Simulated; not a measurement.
# Cost against accuracy in the optics of HfS2 (model structure), part 2 of 2

How far do the settings move the optical read-outs of HfS2 (model structure)? The structure is a model built here, which may or may not match a known phase.

DFT, PBE, plane-wave PAW, default files, scalar-relativistic, independent-particle optical response without local fields.

So far. Step 4 (Uniaxial strain, x -4.0 %): The static polarisability goes from 4.49 to 4.95 Å, the least direct gap goes from 2.07 to 1.75 eV, the onset goes from 2.07 to 1.75 eV and the strongest peak, at 2.57 eV before, now lies at 5.92 eV (another peak of like height takes the lead), at 1.6 times the base run's time.

### Step 7. Spin-orbit coupling

Does spin-orbit coupling matter here? It needs spinor wave functions, so it costs several times more.

This step: DFT, PBE, plane-wave PAW, default files, with spin-orbit coupling, independent-particle optical response without local fields.

input.yaml

```yaml
crystal:
  lattice:
    - [3.6524517615, -8.11425e-05, 0.0]
    - [1.8262949709, 3.1630761224, 0.0]
    - [0.0, 0.0, 17.89]
  atoms:
    - { symbol: Hf, position: [-0.0003384928, -0.0003384928, 0.5000007452] }
    - { symbol: S, position: [0.332914564, 0.332914564, 0.5807914613] }
    - { symbol: S, position: [0.6662493288, 0.6662493288, 0.4192085387] }
kpoints:
  mp_grid: { grid: [8, 8, 1] }
scf:
  occupations: { method: fixed }
hamiltonian:
  xc: pbe
  pseudopotentials: { kind: paw_fr }
magnetization:
  noncollinear: true
  spin_orbit: true
output:
  optics:
    e_range: [0, 10]
    de: 0.05
    sigma: 0.1
    nscf_kmesh: { grid: [16, 16, 1] }
    bands: { spectra_wanted_up_to: 10 }
```

Launch:

```bash
> dft run input.yaml --threads 4 --pin off --max-ram 8192MiB --backend cpu --events-out ev --progress --plain --runs-dir out
```

Numbers of over 12 decimals in the logs are rounded to 6 here.

The program printed:

```text
[...]
Crystal: 3 atoms, lattice volume = 206.686 Å³
Basis set: ecut = 420 eV, 3935 PW (Γ)
Bands: 46, of which v1, the nominal top of the filled ones, is band 38 counted from 1 (37 counted from 0)
[...]
k-points: 21 of 64 (time reversal used)
[...]
SCF 1 converged in 13 iterations: F = -17548.840531 eV  dr2 = 9.04e-13
[...]
SCF converged after 13 iterations
Magnetization: |M| = 0.0000 μB,  M = (+0.0000, +0.0000, +0.0000) μB
[...]
Free energy (F): -17548.840531 eV
[...]
Fermi energy:    -1.371737 eV
[...]
(head of the table of spectra)
# eps_inf(xx yy zz) = 4.150716 4.150716 2.825952
# eps_inf_bands = all
# eps_inf_summed_bands(xx yy zz) = 4.116733 4.116733 2.788628
# eps_inf_completed(xx yy zz) = 4.150716 4.150716 2.825952
# k_sum = mesh_cells
# eps2_relative_error = 0.0018
# eps_inf_relative_error = 0.0041
# f_sum_n_eff(xx yy zz) = 19.716810 19.716835 19.590392 of n_electrons = 38.000000
# f_sum_n_eff_momentum_only(xx yy zz) = 20.955064 20.955101 20.934979
# n_bands = 80
# n_bands_set_by = photon_energy
# valid_up_to_ev = 13.609530
# evaluated_top_ev = 77.400000
# all_electron_strengths = true
# band_completion = completed
# lanczos_steps = 10
# wanted_up_to_ev = 10.000000
# change_inside_cells = 0.0009 (estimated)
```

It took 1.8 min on 4 threads of AMD EPYC 9R45, shared host; peak memory 3.6 GiB; 6.2 min of CPU time.

Numbers from this step:

* static polarisability along x: 4.485 Å
* onset (0.5 % absorbance, or the direct gap if higher): 1.981 eV
* strongest absorbance peak: 2.613 eV
* peak absorbance: 19.64 %
* least direct gap on the mesh: 1.981 eV
* bands summed: 80
* spectra valid up to: 13.61 eV
* program's estimate of the k-sum error in Im epsilon: 0.18 %
* electrons in the f-sum: 19.72

The absorbance of the free sheet has structure finer than the step of the table below, so its rows give means over 0.5 eV, whole bins alone (the curve runs from 0 to 10 eV). Peaks (eV: height): base run 2.55: 20.6, 4.60: 7.10, 5.35: 18.5, 6.35: 18.4, 8.80: 12.0, 9.80: 11.6; spin-orbit coupling 2.60: 19.6, 4.60: 6.93, 5.40: 17.9, 6.40: 17.7, 6.95: 16.0, 8.00: 11.5, 8.80: 11.8.

The runs together. The absorbance of the free sheet by photon energy; means over each step:

```tsv
photon energy (eV)	base run (%)	spin-orbit coupling (%)
1.5	0	4.5e-5
2.0	1.64	1.96
2.5	15.4	15.0
3.0	8.53	8.67
3.5	3.88	3.98
4.0	3.14	3.24
4.5	5.30	5.34
5.0	6.43	5.89
5.5	15.6	15.5
6.0	14.8	14.6
6.5	15.1	15.2
7.0	14.3	13.8
7.5	10.4	11.2
8.0	9.79	10.0
8.5	9.32	9.39
9.0	10.4	10.6
9.5	9.44	9.23
```

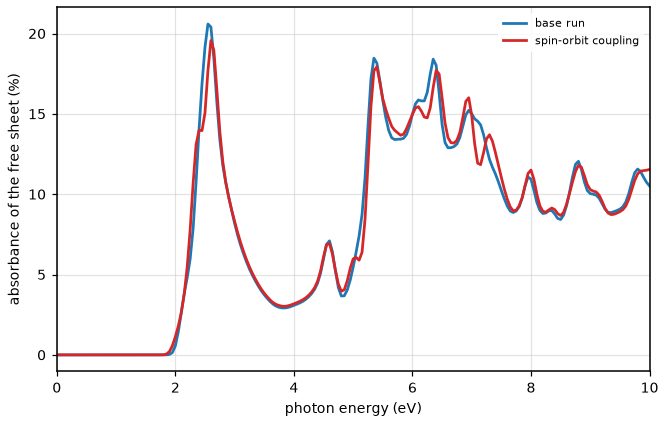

Absorbance of the free sheet, plotted against photon energy.

The static polarisability stays at 4.49 Å, the least direct gap goes from 2.07 to 1.98 eV, the onset goes from 2.07 to 1.98 eV and the strongest peak goes from 2.57 to 2.61 eV, at 6.1 times the base run's time.

### Step 8. Functional LDA

The cell stays as it is, so only the potential changes with the functional.

This step: DFT, LDA, plane-wave PAW, default files, scalar-relativistic, independent-particle optical response without local fields.

input.yaml, as its differences from that of step 7:

```diff
@@ -14,7 +14,4 @@
 hamiltonian:
-  xc: pbe
-  pseudopotentials: { kind: paw_fr }
-magnetization:
-  noncollinear: true
-  spin_orbit: true
+  xc: lda
+  pseudopotentials: { kind: paw }
 output:
```

The program printed:

```text
[...]
Crystal: 3 atoms, lattice volume = 206.686 Å³
Basis set: ecut = 420 eV, 3935 PW (Γ)
Bands: 23, of which v1, the nominal top of the filled ones, is band 19 counted from 1 (18 counted from 0)
[...]
k-points: 21 of 64 (time reversal used)
[...]
SCF 1 converged in 11 iterations: F = -17220.476192 eV  dr2 = 1.89e-12
[...]
SCF converged after 11 iterations
Free energy (F): -17220.476192 eV
[...]
Fermi energy:    -1.606077 eV
[...]
(head of the table of spectra)
# eps_inf(xx yy zz) = 4.481840 4.481834 2.900100
# eps_inf_bands = all
# eps_inf_summed_bands(xx yy zz) = 4.448819 4.448813 2.864029
# eps_inf_completed(xx yy zz) = 4.481840 4.481834 2.900100
# k_sum = mesh_cells
# eps2_relative_error = 0.0009
# eps_inf_relative_error = 0.0040
# f_sum_n_eff(xx yy zz) = 19.735879 19.735899 19.618288 of n_electrons = 38.000000
# f_sum_n_eff_momentum_only(xx yy zz) = 21.064512 21.064545 21.063819
# n_bands = 40
# n_bands_set_by = photon_energy
# valid_up_to_ev = 13.544994
# evaluated_top_ev = 77.550000
# all_electron_strengths = true
# band_completion = completed
# lanczos_steps = 11
# wanted_up_to_ev = 10.000000
# change_inside_cells = 0.0011 (estimated)
```

The job ended after 17 s (4 threads; peak memory 1.4 GiB).

Read-outs, printed or worked out from the files:

```
static polarisability along x                         : 4.957 Å
onset (0.5 % absorbance, or the direct gap if higher) : 1.899 eV
strongest absorbance peak                             : 2.427 eV
peak absorbance                                       : 20.97 %
least direct gap on the mesh                          : 1.899 eV
bands summed                                          : 40
spectra valid up to                                   : 13.54 eV
program's estimate of the k-sum error in Im epsilon   : 0.09 %
electrons in the f-sum                                : 19.74
```

The absorbance of the free sheet has structure finer than the step of the table below, so its rows give means over 0.5 eV, whole bins alone (the curve runs from 0 to 10 eV). Peaks (eV: height): base run 2.55: 20.6, 4.60: 7.10, 5.35: 18.5, 6.35: 18.4, 8.80: 12.0, 9.80: 11.6; functional LDA 2.45: 20.8, 4.45: 7.42, 5.25: 16.5, 6.25: 18.0, 6.85: 15.4, 8.70: 11.7.

The runs together. Absorbance of the free sheet against photon energy; means over each step:

```tsv
photon energy (eV)	base run (%)	functional LDA (%)
1.0	0	0
1.5	0	0.00392
2.0	1.64	4.75
2.5	15.4	16.2
3.0	8.53	6.60
3.5	3.88	3.30
4.0	3.14	3.48
4.5	5.30	5.51
5.0	6.43	10.2
5.5	15.6	14.4
6.0	14.8	15.9
6.5	15.1	14.1
7.0	14.3	14.0
7.5	10.4	10.2
8.0	9.79	9.80
8.5	9.32	9.91
9.0	10.4	9.69
9.5	9.44	9.78
```

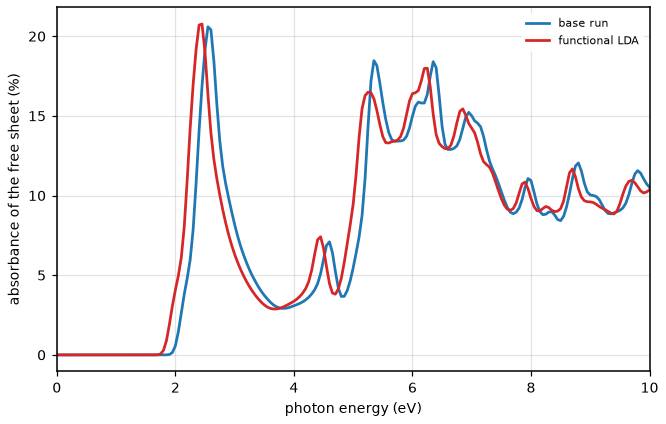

Absorbance of the free sheet, plotted against photon energy.

The static polarisability goes from 4.49 to 4.96 Å, the least direct gap goes from 2.07 to 1.90 eV, the onset goes from 2.07 to 1.90 eV and the strongest peak goes from 2.57 to 2.43 eV, at about the same cost.

### Step 9. The ladder

Missteps, static runs and runs along another axis are left out of this table.

Times are for 4 threads of AMD EPYC 9R45, shared host. The runs compared:

```tsv
no.	run	strongest absorbance peak (eV)	static polarisability along x (Å)	onset (0.5 % absorbance, or the direct gap if higher) (eV)	time	memory (GiB)
1	spectrum	2.569	4.486	2.072	18 s	1.5
2	uniaxial strain, x -4.0 %	5.924	4.952	1.747	28 s	2.2
3	spin-orbit coupling	2.613	4.485	1.981	1.8 min	3.6
4	functional LDA	2.427	4.957	1.899	17 s	1.4
```

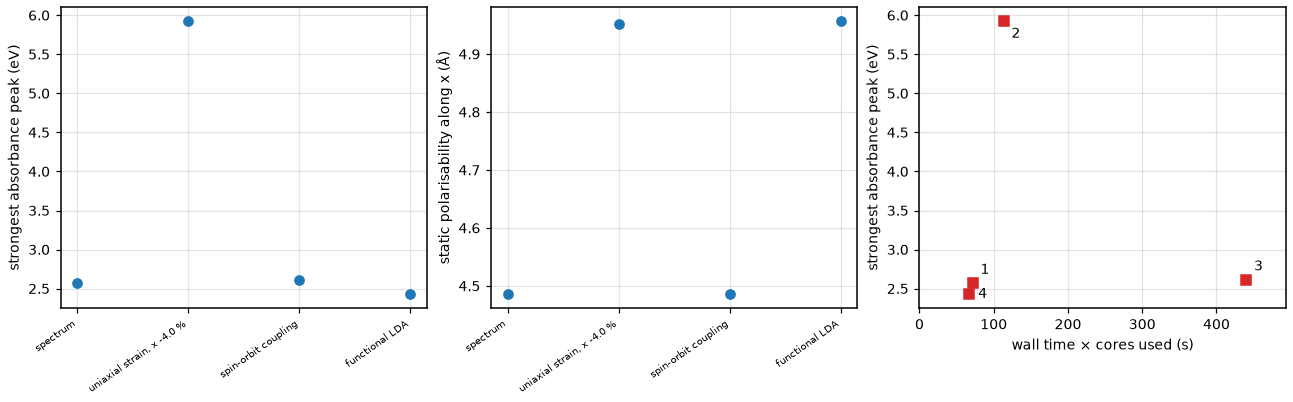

The series as plots; the last panel sets the first result against cost, with the runs numbered as in the table.

### Step 10. Summary of results

```yaml
static_polarisability_along_x: 4.49 Å
onset_0p5_absorbance_or_the_direct_gap_if_higher: 2.07 eV
strongest_absorbance_peak: 2.57 eV
peak_absorbance: 20.7 %
```

**Reading.** The static polarisability, missteps apart, moves most in “functional LDA” (+10 %) and “uniaxial strain, x -4.0 %” (+10 %). It changes by under 1 % in “spin-orbit coupling”. Lines 0.1 eV wide carry a tail of absorption under the direct gap, past the threshold already at 1.99 eV. Excitons and phonon-assisted transitions are missing, and so are local fields; PBE gaps are as a rule too small, which pulls the onset down and the polarisability up. In the base run ε includes the program's bounded estimate of what the bands above those summed add. Spin-orbit coupling is left out of the base run although heavy atoms are present. In the base run the cell is 17.9 Å high, and the in-plane polarisability is (ε − 1) times that height over 4π; a run in another cell uses its own height.

[Logs are printed without paths, hosts, clocks, repeated set-up lines and the standing remarks that a program may print on its own settings, such as how far it seeks lower states.]

[Hosts, paths, dates, database ids (printed as entryN), source tags and the programs' standing remarks are cut or masked in the printed files.]
